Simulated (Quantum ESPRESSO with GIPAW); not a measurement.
# Parts of the ¹⁷O shielding in ZnP₂O₆

ZnP₂O₆ in the monoclinic space group C2/c. Shieldings were computed by the GIPAW method with PBEsol in Quantum ESPRESSO, after the atoms had been relaxed in the given cell. The method adds up four parts: the currents of the core electrons, of the valence electrons as smooth waves, and two corrections for what these waves miss close to the nucleus, one diamagnetic and one paramagnetic.

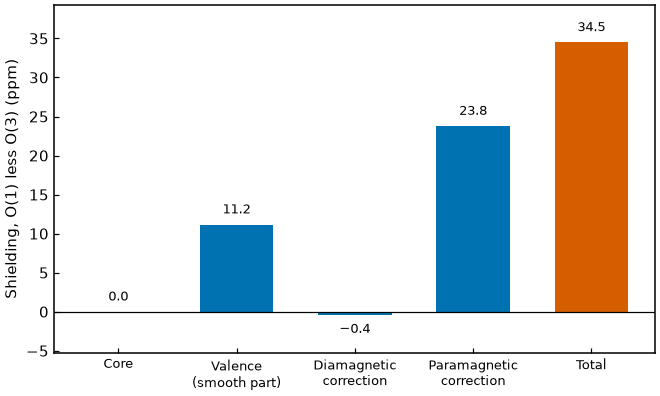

| site | neighbours | core | valence | diamagnetic corr. | paramagnetic corr. | shielding (ppm) |
| --- | --- | --- | --- | --- | --- | --- |
| O(3) | the bridge P–O–P (angle 134°) | 270.5 | 31.1 | 18.3 | −200.7 | 119.1 |
| O(2) | one P and two Zn at 1.52 to 2.20 Å | 270.5 | 40.9 | 17.7 | −179.0 | 150.1 |
| O(1) | one P and one Zn at 1.49 to 2.00 Å | 270.5 | 42.2 | 17.8 | −176.9 | 153.6 |

O(1) is shielded by 34.5 ppm more than O(3). Most of this, 23.8 ppm, comes from the paramagnetic correction. The core part is that of the free atom and so the same on both. Paramagnetic currents need empty states that the field can mix in, so they answer to bonding far more than diamagnetic ones do.

Wall times in the study that this comes from, which may hold more runs than are used here (PBEsol, ZnP2O6, 18 atoms, k-mesh 3×3×4, cutoff 55 Ry), all on 8 MPI ranks of Arm Neoverse V2, shared host:

| program | run | wall time |
| --- | --- | --- |
| Quantum ESPRESSO's pw.x | SCF | 2.1 min |
| Quantum ESPRESSO's gipaw.x | NMR shieldings | 16 min |

Each time is that of one step. Some steps read the files of earlier runs, which need not all be listed here.

[This study's Quantum ESPRESSO runs used a patched development version (8.0dev).]
